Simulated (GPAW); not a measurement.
# Optical response of InP

Aim: the dielectric function of InP, and the optical constants that follow from it. The cell comes from an older database entry, whose edges can differ from later determinations, mostly by under a per cent.

Method: DFT, LDA, plane-wave PAW (GPAW data sets), scalar-relativistic, RPA, optical limit, in GPAW 26.7.0.

The database entry behind the starting cell differs from later determinations by our own check (0.1 to 0.3 % short, probably kX units), so it need not match the best structure at ambient conditions.

## Step 1: Set-up

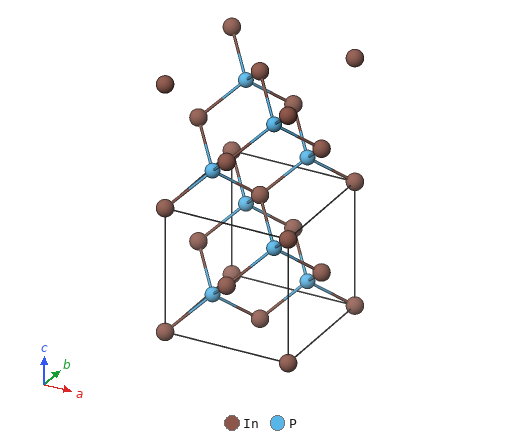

The cell as given, from a free direction (indium brown, phosphorus blue). 1×1×2 cells are drawn. This picture shows the conventional cell, with its axes. Bonds to atoms that aren't drawn are left out. Some periodic images of atoms are drawn too.

Coordinates:

```
In P
1.0
     0.00000    2.93050    2.93050
     2.93050    0.00000    2.93050
     2.93050    2.93050    0.00000
In P
1 1
Direct
  0.00000 0.00000 0.00000
  0.75000 0.75000 0.75000
```

## Step 2: Ground state

The self-consistent density comes first; it also tells whether there is a gap, which decides the occupations and the need for a Drude term.

This step: DFT, LDA, plane-wave PAW (GPAW data sets), scalar-relativistic, ground state (GPAW 26.7.0).

Input file gs.py:

```python
from ase import Atoms
from ase.dft.bandgap import bandgap
from gpaw import GPAW, PW, FermiDirac

atoms = Atoms(['In', 'P'],
              cell=[[0.000000000000, 2.930500000000, 2.930500000000],
                    [2.930500000000, 0.000000000000, 2.930500000000],
                    [2.930500000000, 2.930500000000, 0.000000000000]],
              scaled_positions=[[0.000000000000, 0.000000000000, 0.000000000000],
                                [0.750000000000, 0.750000000000, 0.750000000000]],
              pbc=[True, True, True])
atoms.calc = GPAW(mode=PW(500), xc='LDA', kpts={'size': (7, 7, 7), 'gamma': True},
                  occupations=FermiDirac(0.05), maxiter=150, txt='gs.txt')
print('energy (eV)', atoms.get_potential_energy())
print('Fermi level (eV)', atoms.calc.get_fermi_level())
print('valence electrons', atoms.calc.get_number_of_electrons())
print('gap (eV)', bandgap(atoms.calc, output=None)[0])
print('direct gap (eV)', bandgap(atoms.calc, direct=True, output=None)[0])
atoms.calc.write('gs.gpw')
```

Command:

```
> OMP_NUM_THREADS=1 python gs.py
```

Numbers of over 12 decimals in the logs are rounded to 6 here.

What it wrote:

```text
__  _  _
 | _ |_)|_||  |
 |__||  | ||/\| - 26.7.0

Versions:
  Python: 3.12.14
  ASE:    3.29.0
  Numpy:  2.5.5
  Scipy:  1.18.1
  Libxc:  7.0.0

Input parameters:
  mode=PW(ecut=500.0),
  kpts=MonkhorstPack(size=(7, 7, 7), gamma=True),
  maxiter=150,
  occupations=Occupations(name='fermi-dirac', width=0.05, fixmagmom=False),
  xc=XC(name='LDA')

Diagonalizing LCAO Hamiltonian
Converting LCAO to pw mode

                     P

       In

Atoms  # Å, Bohr magnetons
|   | symbol |        x |        y |        z |    initial magnetic moments |
| 0 |     In | 0.000000 | 0.000000 | 0.000000 | ( 0.0000,  0.0000,  0.0000) |
| 1 |      P | 4.395750 | 4.395750 | 4.395750 | ( 0.0000,  0.0000,  0.0000) |

Unit cell  # Å
| periodic |        x |        y |        z |  lengths |    angles |
|      yes | 0.000000 | 2.930500 | 2.930500 | 4.144353 | 60.000000 |
|      yes | 2.930500 | 0.000000 | 2.930500 | 4.144353 | 60.000000 |
|      yes | 2.930500 | 2.930500 | 0.000000 | 4.144353 | 60.000000 |

Number of symmetries: 24
Symmetry operations  # r_c * U_cc + t_c -> r_c
|    | kind |            matrix            |
|  0 |  E   |  1, 0, 0,  0, 1, 0,  0, 0, 1 |
|  1 |  σ   |  1, 0, 0,  0, 0, 1,  0, 1, 0 |
|  2 |  σ   |  1, 0,-1,  0, 1,-1,  0, 0,-1 |
|  3 |  C3  |  1, 0,-1,  0, 0,-1,  0, 1,-1 |
|  4 |  C3  |  1,-1, 0,  0,-1, 1,  0,-1, 0 |
|  5 |  σ   |  1,-1, 0,  0,-1, 0,  0,-1, 1 |
|  6 |  σ   |  0, 1, 0,  1, 0, 0,  0, 0, 1 |
|  7 |  C3  |  0, 1, 0,  0, 0, 1,  1, 0, 0 |
|  8 |  C2  |  0, 1,-1,  1, 0,-1,  0, 0,-1 |
|  9 |  S4  |  0, 1,-1,  0, 0,-1,  1, 0,-1 |
| 10 |  C3  |  0, 0, 1,  1, 0, 0,  0, 1, 0 |
| 11 |  σ   |  0, 0, 1,  0, 1, 0,  1, 0, 0 |
| 12 |  S4  |  0, 0,-1,  1, 0,-1,  0, 1,-1 |
| 13 |  C3  |  0, 0,-1,  0, 1,-1,  1, 0,-1 |
| 14 |  S4  |  0,-1, 1,  1,-1, 0,  0,-1, 0 |
| 15 |  C2  |  0,-1, 1,  0,-1, 0,  1,-1, 0 |
| 16 |  C3  |  0,-1, 0,  1,-1, 0,  0,-1, 1 |
| 17 |  S4  |  0,-1, 0,  0,-1, 1,  1,-1, 0 |
| 18 |  S4  | -1, 1, 0, -1, 0, 1, -1, 0, 0 |
| 19 |  C3  | -1, 1, 0, -1, 0, 0, -1, 0, 1 |
| 20 |  C3  | -1, 0, 1, -1, 1, 0, -1, 0, 0 |
| 21 |  S4  | -1, 0, 1, -1, 0, 0, -1, 1, 0 |
| 22 |  σ   | -1, 0, 0, -1, 1, 0, -1, 0, 1 |
| 23 |  C2  | -1, 0, 0, -1, 0, 1, -1, 1, 0 |

BZ-sampling:
  Number of BZ points: 343
  Number of IBZ points: 20

  Monkhorst-Pack size: [7, 7, 7]
  Monkhorst-Pack shift: [0, 0, 0]

K-points  # in reciprocal-cell coordinates
|     |                                coordinates |     weight |
|   0 | (  0.00000000,   0.00000000,   0.00000000) | 0.00291545 |
|   1 | (  0.14285714,   0.14285714,   0.00000000) | 0.01749271 |
|   2 | (  0.14285714,   0.14285714,   0.14285714) | 0.02332362 |
|   3 | (  0.28571429,   0.14285714,   0.14285714) | 0.03498542 |
|   4 | (  0.28571429,   0.28571429,   0.00000000) | 0.01749271 |
|   5 | (  0.28571429,   0.28571429,   0.14285714) | 0.06997085 |
|   6 | (  0.28571429,   0.28571429,   0.28571429) | 0.02332362 |
|   7 | (  0.42857143,  -0.28571429,  -0.28571429) | 0.03498542 |
|   8 | (  0.42857143,   0.28571429,  -0.42857143) | 0.13994169 |
|   9 | (  0.42857143,   0.28571429,  -0.28571429) | 0.06997085 |
| ... |                                            |            |
|  19 | (  0.42857143,   0.42857143,   0.42857143) | 0.02332362 |

Plane wave coefficients: 1299
Cutoff: 500.0 eV

Spin-components: 1 (collinear spins)
Bands:           13
Projectors:      11
Spin-degeneracy: 2
Datatype:        complex128

Parallelization:
  kpt:    1
  domain: 1
  band:   1

Density:
  Valence electrons: 18.0
  Components: 1
  Grid points: [24 24 24]
  Charge: 0.0  # |e|

Potential:
  Grid points: [24 24 24]

species:
  In:
    name:    Indium
    id:
    Z:       49.0
    valence: 13
    core:    36
    charge:  0.0  # [|e|]
    compensation charges:
      type: gauss
      rc: 0.36  # [Å]
      lmax: 2
    cutoffs:
      filter: 2.09  # [Å]
      core: 2.48  # [Å]
    projectors
    | kind |    occ | energy [eV] | rcut [Å] |
    |   5s |  2.000 |      -8.474 |    1.185 |
    |   5p |  1.000 |      -2.700 |    1.244 |
    |   4d | 10.000 |     -18.723 |    1.148 |
    |    s |        |      18.738 |    1.185 |
    |    p |        |      24.512 |    1.244 |
    |    d |        |       8.489 |    1.148 |

    Using partial waves for In as LCAO basis

  P:
    name:    Phosphorus
    id:
    Z:       15.0
    valence: 5
    core:    10
    charge:  0.0  # [|e|]
    compensation charges:
      type: gauss
      rc: 0.30  # [Å]
      lmax: 2
    cutoffs:
      filter: 1.69  # [Å]
      core: 1.81  # [Å]
    projectors
    | kind |    occ | energy [eV] | rcut [Å] |
    |   3s |  2.000 |     -14.015 |    0.953 |
    |   3p |  3.000 |      -5.596 |    0.953 |
    |    s |        |      13.197 |    0.953 |
    |    p |        |      21.615 |    0.953 |
    |    d |        |       0.000 |    0.953 |

    Using partial waves for P as LCAO basis

Reference energy: -169106.896229  # eV

eigensolver:
  PPCG
  Converge bands: occupied
  niter=2

density mixing:
  MSR1-Mixer
  Pratt-step length: 0.05
  Maximum mixing coefficient: 0.75
  Old densities: 10
  SVD Regularization: 0.005
  Good broyden scale: 1.0
  Trust region scale: 1.0
  Backstep threshold: 4.0
  History deletion threshold: 6.0
  Fourier metric: weight=20.0, sigma=0.015

occupation numbers:
  Fermi-Dirac:
    width: 0.0500  # eV

poisson solver:
  ecut: 4000.0  # eV

xc functional:
  name: None

convergence criteria:
- Maximum [total energy] change in last 3 cyles: 0.0005 eV / valence electron
- Maximum integral of absolute [dens]ity change: 0.0001 electrons / valence electron
- Maximum integral of absolute [eigenst]ate change: 4e-08 eV^2 / valence electron
maximum number of iterations: 150

SCF iterations
|iter     |      energy | eigst |  dens |
|iter:   1||  -10.256646 | -0.24 |       |
|iter:   2||  -10.185077 | -2.08 | -1.13 |
|iter:   3||   -9.896170 | -1.61 | -1.18 |
|iter:   4||   -9.888727 | -3.08 | -1.73 |
|iter:   5||   -9.888116c| -3.82 | -2.28 |
|iter:   6||   -9.888138c| -5.14 | -2.96 |
|iter:   7||   -9.888141c| -6.18 | -3.51 |
|iter:   8||   -9.888141c| -7.42c| -4.35c|

Converged in 8 steps
SCF loop duration: 6.874 s (0.859 s/step)
Energy contributions relative to reference atoms: (reference = -169106.896229)

Energy contributions:
  Kinetic:          19.114941
  Coulomb:         -17.674277
  Zero:              0.125536
  External:          0.000000
  Xc:              -11.454315
  Entropy:          -0.000051
  Spinorbit:         0.000000
  ----------------------------
  Free energy:      -9.888166
  Extrapolated:     -9.888141

dipole moment: (-17.027324, -17.027324, -17.027324)  # |e|*Ang

Fermi level: 4.942
Eigenvalues  # (at kpt = [0.000, 0.000, 0.000])
| band index |      eig [eV] | occ [0-2] |
|          0 |        -9.413 |     2.000 |
|          1 |        -9.413 |     2.000 |
|          2 |        -9.413 |     2.000 |
|          3 |        -9.254 |     2.000 |
|          4 |        -9.254 |     2.000 |
|          5 |        -6.890 |     2.000 |
|          6 |         4.675 |     1.991 |
|          7 |         4.675 |     1.991 |
|          8 |         4.675 |     1.991 |
|          9 |         5.152 |     0.030 |
|         10 |         8.607 |     0.000 |
|         11 |         8.607 |     0.000 |
|         12 |         8.607 |     0.000 |

Gap: 0.477 eV
Transition (v -> c):
  (s=0, k=0, n=8, [0.00, 0.00, 0.00]) -> (s=0, k=0, n=9, [0.00, 0.00, 0.00])
No difference between direct/indirect transitions

--- standard output ---
energy (eV) -9.888141
Fermi level (eV) 4.942123
valence electrons 18.0
gap (eV) 0.476970
direct gap (eV) 0.476970
```

Wall time 8.6 s (1 thread of Arm Neoverse V1, shared host); peak memory 0.14 GiB.

Read-outs, printed or worked out from the files:

| Item | Value |
| --- | --- |
| energy | -9.888 eV |
| Fermi energy | 4.942 eV |
| gap on the k-mesh | 0.4770 eV |
| direct gap on the mesh | 0.4770 eV |
| electrons | 18 |

There is a gap, 0.48 eV on this mesh (points off the mesh can give less), so no carriers' term is needed.

## Step 3: Bands for the response

At the fixed density, many empty bands are solved on the mesh of the response, since the spectrum sums over them.

This step: DFT, LDA, plane-wave PAW (GPAW data sets), scalar-relativistic, bands at fixed density (GPAW 26.7.0).

Input file nscf.py:

```python
from ase.dft.bandgap import bandgap
from gpaw import GPAW, FermiDirac

calc = GPAW('gs.gpw').fixed_density(kpts={'size': (10, 10, 10), 'gamma': True}, nbands=40, convergence={'bands': 34},
                                    occupations=FermiDirac(0.001), txt='nscf.txt')
print('gap (eV)', bandgap(calc, output=None)[0])
print('direct gap (eV)', bandgap(calc, direct=True, output=None)[0])
print('top band over the Fermi level (eV)', min(calc.get_eigenvalues(kpt=k)[33] for k in range(len(calc.get_ibz_k_points()))) - calc.get_fermi_level())
calc.write('full.gpw', mode='all')
```

Command:

```
> OMP_NUM_THREADS=1 python nscf.py
```

What it wrote:

```text
Diagonalizing LCAO Hamiltonian
Converting LCAO to pw mode
convergence criteria:
- Maximum integral of absolute [eigenst]ate change: 4e-08 eV^2 / valence electron
maximum number of iterations: 150

SCF iterations
|iter     |      energy | eigst |  dens |
|iter:   1||             | +3.53 |       |
|iter:   2||             | +1.94 |       |
|iter:   3||             | +0.90 |       |
|iter:   4||             | -0.03 |       |
|iter:   5||             | -0.79 |       |
|iter:   6||             | -1.48 |       |
|iter:   7||             | -2.12 |       |
|iter:   8||             | -2.75 |       |
|iter:   9||             | -3.43 |       |
|iter:  10||             | -4.13 |       |
|iter:  11||             | -4.81 |       |
|iter:  12||             | -5.49 |       |
|iter:  13||             | -6.13 |       |
|iter:  14||             | -6.77 |       |
|iter:  15||             | -7.34 |       |
|iter:  16||             | -7.80c|       |
SCF steps: 16
  __  _  _
 | _ |_)|_||  |
 |__||  | ||/\| - 26.7.0

Versions:
  Python: 3.12.14
  ASE:    3.29.0
  Numpy:  2.5.5
  Scipy:  1.18.1
  Libxc:  7.0.0

Input parameters:
  mode=PW(ecut=500.0),
  convergence={'bands': 34},
  gpts=array([24, 24, 24]),
  kpts=MonkhorstPack(size=(10, 10, 10), gamma=True),
  maxiter=150,
  nbands=40,
  occupations=Occupations(name='fermi-dirac', width=0.001, fixmagmom=False),
  parallel={},
  xc=XC(name='LDA')

--- standard output ---
gap (eV) 0.476970
direct gap (eV) 0.476970
top band over the Fermi level (eV) 28.419489
```

It took 84 s on 1 thread; peak memory 0.2 GiB.

(Part 1 of 2 ends here.)

[Machine, clock and banner lines and Python warnings are left out of the logs.]

[Logs are printed without paths, hosts, clocks, repeated set-up lines and the standing remarks that a program may print on its own settings, such as how far it seeks lower states.]

[Hosts, paths, dates, database ids (printed as entryN), source tags and the programs' standing remarks are cut or masked in the printed files.]
